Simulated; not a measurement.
# Energy of Sn along a strain of the cell

System: Sn (2 atoms in the cell).
Method: Kohn-Sham DFT of a periodic cell, PBEsol, all-electron LAPW, scalar-relativistic, no spin polarisation.

The 5 runs differ only in the geometry, by a strain of the cell at fixed fractional positions. Against run 3, the strain is εxy = η. The structure derives from a Materials Project entry.

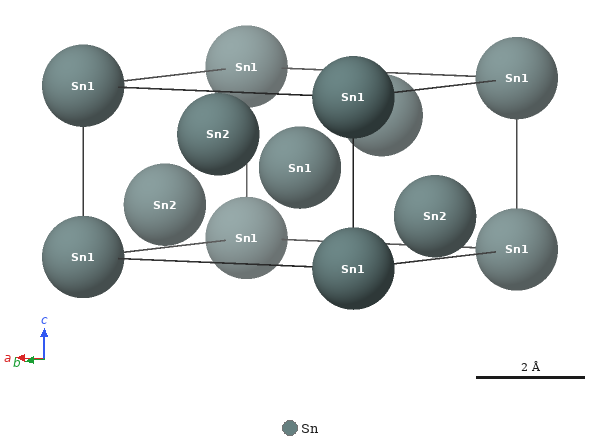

Figure 1. The structure of run 3 (spheres-only view of the cell 2 times as large as that of the calculation, set on its symmetry axes, seen at an oblique angle; atoms are numbered from 1 in the order of the input).

## Input of run 3
```yaml
crystal:
  lattice:
    - [-2.9401404553, 2.9401404553, 1.5993019889]
    - [2.9401404553, -2.9401404553, 1.5993019889]
    - [2.9401404553, 2.9401404553, -1.5993019889]
  atoms:
    - { symbol: Sn, position: [0.0, 0.0, 0.0] }
    - { symbol: Sn, position: [0.75, 0.25, 0.5] }
kpoints:
  mp_grid: { grid: [9, 9, 9] }
scf:
  occupations: { method: fermi_dirac, width: 0.05 }
hamiltonian:
  xc: pbesol
  pseudopotentials: { kind: all_electron, lapw: { basis_error: 0.001 } }
output:
  forces: true
  stress: true
  eigenvalues: true
```

Command:
```bash
dft run input.yaml --threads 1 --pin off --max-ram 3072MiB --backend cpu --events-out ev --progress --plain --runs-dir out
```

Run 4 differs from it as follows:
```diff
-    - [-2.9401404553, 2.9401404553, 1.5993019889]
-    - [2.9401404553, -2.9401404553, 1.5993019889]
-    - [2.9401404553, 2.9401404553, -1.5993019889]
+    - [-2.9107390507, 2.9107390507, 1.5993019889]
+    - [2.9107390507, -2.9107390507, 1.5993019889]
+    - [2.9695418599, 2.9695418599, -1.5993019889]
```

## Results, with one run withheld

| run | strain parameter η (%) | free energy per atom, from the lowest run given (meV) | pressure (GPa) |
| --- | --- | --- | --- |
| 1 | −2.0000 | 3.05 | −1.42 |
| 2 | −1.0000 | 0.74 | −1.44 |
| 3 | 0.0000 | 0.00 | −1.44 |
| 4 | 1.0000 | ? | ? |
| 5 | 2.0000 | 3.05 | −1.42 |

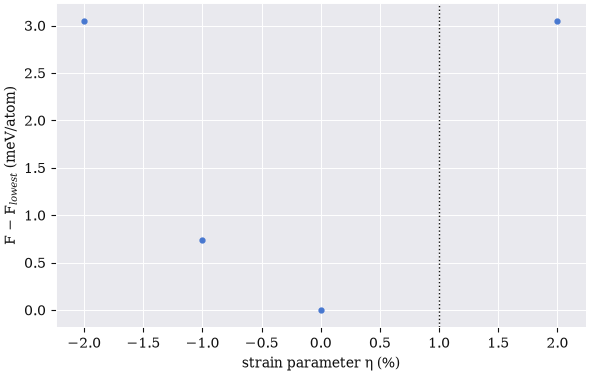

Figure 2. Free energy per atom of the runs given; the dotted line marks run 4.

Estimate the energy of run 4 from the others.

A quadratic polynomial in the coordinate, fitted to the 4 runs given, misses them by at most 0.01 meV per atom. With x = η + 0.2500, it reads F = 0.037557 − 0.38064 x + 0.76455 x² (meV per atom). At run 4 it gives 0.76 meV per atom, and the run itself gives 0.74. The fit has its minimum at η = −0.0011 %.

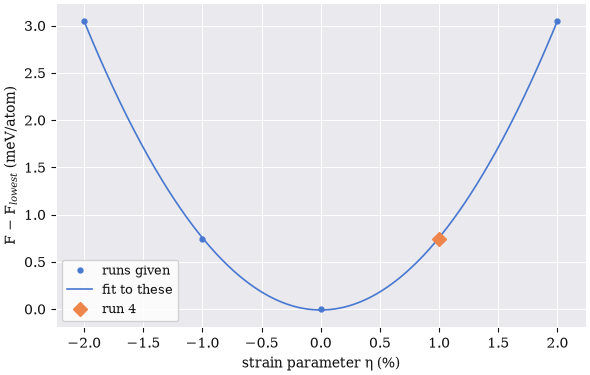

Figure 3. The fit and the withheld run.

## Output, shortened to warnings, some set-up lines, iterations and results (run 4)
```
Basis set: ecut = 207.64683206960814 eV, 383 PW (Γ), FFT grids on a1+a2, a2, a3, exchange–correlation at level 2
Symmetry: 8 space group operations
k-points: 125 of 729
Initial density: superposition of atomic densities (chi_scale 0.1, normalization cell)
[...]
SCF iter   1: F=—  HF=-336030.075570 eV  |F-HF|=—  |Δ(HF+E_count)|=         —  Δρ=9.41e-3  dr2=3.30e-2  ethr=7.45e-5  ⟨swp⟩=3.0  Hψ=23147  notcnv=0
SCF iter   2: F=—  HF=-336030.047255 eV  |F-HF|=—  |Δ(HF+E_count)|=   2.83e-2  Δρ=6.13e-3  dr2=1.62e-2  ethr=7.45e-5  ⟨swp⟩=2.0  Hψ=10161  notcnv=0
SCF iter   3: F=—  HF=-336030.045810 eV  |F-HF|=—  |Δ(HF+E_count)|=   1.45e-3  Δρ=3.28e-3  dr2=5.18e-3  ethr=3.68e-5  ⟨swp⟩=2.0  Hψ=10022  notcnv=0
SCF iter   4: F=—  HF=-336030.045924 eV  |F-HF|=—  |Δ(HF+E_count)|=   1.14e-4  Δρ=1.15e-3  dr2=7.83e-4  ethr=1.18e-5  ⟨swp⟩=2.0  Hψ=10022  notcnv=0
SCF iter   5: F=—  HF=-336030.045909 eV  |F-HF|=—  |Δ(HF+E_count)|=   1.54e-5  Δρ=1.70e-4  dr2=2.18e-5  ethr=4.95e-8  ⟨swp⟩=2.0  Hψ=16925  notcnv=0
SCF iter   6: F=—  HF=-336030.045908 eV  |F-HF|=—  |Δ(HF+E_count)|=   7.61e-7  Δρ=6.68e-5  dr2=3.70e-6  ethr=4.95e-8  ⟨swp⟩=2.0  Hψ=10021  notcnv=0
SCF iter   7: F=—  HF=-336030.045909 eV  |F-HF|=—  |Δ(HF+E_count)|=   9.71e-7  Δρ=1.86e-5  dr2=3.15e-7  ethr=8.41e-9  ⟨swp⟩=2.0  Hψ=10021  notcnv=0
SCF iter   8: F=-336030.045909 eV  HF=-336030.045909 eV  |F-HF|=2.91e-9  |Δ(HF+E_count)|=   4.75e-8  Δρ=5.19e-6  dr2=1.27e-8  ethr=7.15e-10  ⟨swp⟩=2.0  Hψ=10021  notcnv=0
SCF 1 converged in 8 iterations: F = -336030.045909 eV  dr2 = 1.27e-8
SCF converged after 8 iterations
Free energy (F): -336030.045909 eV
Harris-Foulkes:  -336030.045909 eV  (|F-HF|=2.91e-9)
Internal energy: -336030.038582 eV  (E = F + TS)
E sigma→0 (E₀):  -336030.042245 eV
Entropy (-TS):   -0.007327 eV (-3.663 meV/atom)
Fermi energy:    13.191352 eV
--- Per-component energies (eV) ---
  E_band       = -1418.281084
  E_kinetic    = 353380.971373
  E_xc         = -8844.410088
  E_electrostatic = -680566.599867  (all electrons and nuclei)
  E_smearing   = -0.007327  (= −TS)
  E_closure    = 0.000000  (closes the sum)
  E_atoms      = -336021.595641  (free atoms, spherical and without spin; not in F)
  Σ components = -336030.045909   (vs F -336030.045909, Δ=0.00e0)
  Basis errors (estimates in eV, not in F): energy 3.3e-4 per atom: plane waves 3.1e-4 (1.7e-4 summed), levels above the bands 1.9e-59, relativity 1.4e-8, radial functions 1.4e-5, core shells 2.9e-9; eigenvalues (radial functions only) 5.9e-7; not estimated: angular momenta, meshes, grids; target …
--- Forces (eV/Å), atoms counted from 1 ---
  atom   1  Sn     0.00000000     0.00000000    -0.00000000
  atom   2  Sn     0.00000000     0.00000000     0.00000000
  max |Σ_I F_I| component: 2.60e-18 eV/Å
--- Stress (GPa, compression-positive) ---
       -1.268714      -0.447245       0.000000
       -0.447245      -1.268714      -0.000000
        0.000000      -0.000000      -1.777983
  P = ⅓ Tr σ = -1.4385 GPa (-14.385 kbar)
```

Time and hardware: 5 timed runs behind this (PBEsol single point; inputs of 2 atoms) needed 26 to 43 s of wall time each (median 36 s), on one thread of Intel Xeon Platinum 8375C (Ice Lake). The hosts were shared, and the program was a development build.
